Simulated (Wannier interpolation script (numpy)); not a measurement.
# Spin Hall conductivity of MgRh by two programs

MgRh in the cubic space group Pm3̄m, with a = 3.099 Å. The same cell went through two programs with PBE and spin–orbit coupling: the unnamed code with PAW potentials and a cutoff of 420 eV, Quantum ESPRESSO with norm-conserving potentials and 1020 eV. Both sets of Wannier functions (5 × 5 × 5 k-points) were summed by one script, so the plot compares the states and their Wannier functions, not the sum. In σ^z_xy the upper letter is the direction of the spin, the lower ones those of current and field. The unit, (ħ/e) S/cm, gives half the numbers of ħ/2e.

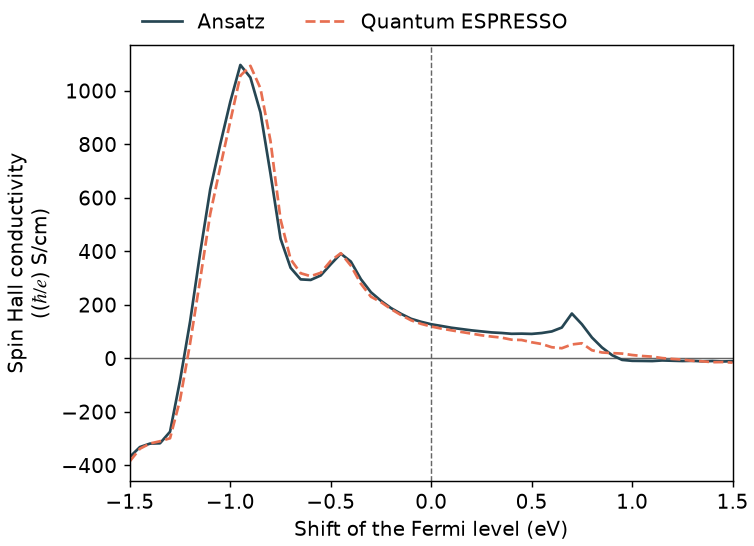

At the Fermi level the spin Hall conductivity σ^z_xy is 128 with the unnamed code and 120 (ħ/e) S/cm with Quantum ESPRESSO. Over the range shown the curves lie at most 122 (ħ/e) S/cm apart, at −0.80 eV, or 11 % of the largest value. Only the intrinsic part is computed, which comes from the bands of the perfect crystal; scattering at impurities adds to it in experiment. Whether MgRh has this structure at room temperature isn't tested here.

Measured cost of this study's runs, whether or not they are used above (PBE, spin-orbit, MgRh, 2 atoms), on shared hosts:

| program | run | k-mesh | cutoff | hardware | wall time |
| --- | --- | --- | --- | --- | --- |
| Wannier interpolation script | sums over meshes up to 100×100×100 | 5×5×5 | 420 eV | 2 threads of Arm Neoverse N1 | 1.8 min |
| Quantum ESPRESSO's pw.x | SCF | 7×7×7 | 1020.4 eV | 2 MPI ranks of Arm Neoverse N1 | 45 s |
| Quantum ESPRESSO's pw.x | states at fixed density | 5×5×5 | 1020.4 eV | 2 MPI ranks of Arm Neoverse N1 | 7.2 min |
| Wannier interpolation script | sums over meshes up to 100×100×100 | 5×5×5 | 1020.4 eV | 2 threads of Arm Neoverse N1 | 1.7 min |

Each time is that of one step. Some steps read the files of earlier runs, which need not all be listed here.
